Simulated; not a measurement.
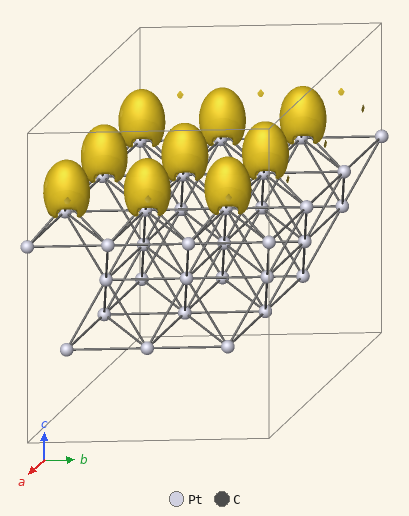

The picture shows: Pt₃C (slab). Isosurface of the ELF at 0.75 (yellow), seen at an oblique angle. Only the valence region is drawn (cores and ρ < 0.01 e/Å³ removed). Sticks mark near contacts.

A point of a scan over the structure, not its minimum; not relaxed (largest force 2.0 eV/Å); PAW files of the earlier set (soft_1); the program warned that a starting moment wasn't kept; spin-polarised, but the moments vanished.

Method: DFT PBEsol, scalar-relativistic, plane waves, PAW.

In a PAW calculation such maps are meaningful between the atoms, not at the nuclei.

```xyz
4
Lattice="2.7704 0.0000 0.0000 -1.3852 2.3992 0.0000 0.0000 0.0000 21.5514" Properties=species:S:1:pos:R:3 pbc="T T T"
Pt    1.3852    0.7997    3.9999
Pt    0.0000    1.5995    6.2758
Pt    0.0000    0.0000    8.5514
C     1.3852    0.7997    9.8316
```

**What do the ELF domains correspond to?**

The surface consists of one lobe on C, pointing away from the bonds (lone pairs), counted in one cell of 4 atoms. Counts are for one cell; the picture repeats the cell along the surface.

Values along the shortest contacts:
Pt–C (2.05 Å): the ELF peaks at about 0.75 in the valence shell of C, 0.6 Å from its nucleus, and is about 0.40 at the midpoint. Pt–Pt (2.77 Å): the ELF is about 0.30 at the midpoint: no localised pair shows between them.

**Does the calculation make it a metal, or give it a gap?**

It is gapless in this calculation (a metal or semimetal).

The PBEsol single point behind this (4 atoms in its input) took 66 s (wall time) on one thread of Arm Neoverse V1, with a peak memory of 0.43 GiB. Command: `dft run input.yaml --threads 1 --pin off --max-ram 3072MiB --backend cpu --events-out ev --progress --plain --runs-dir out`. The host was shared with other jobs. The program was a development build.
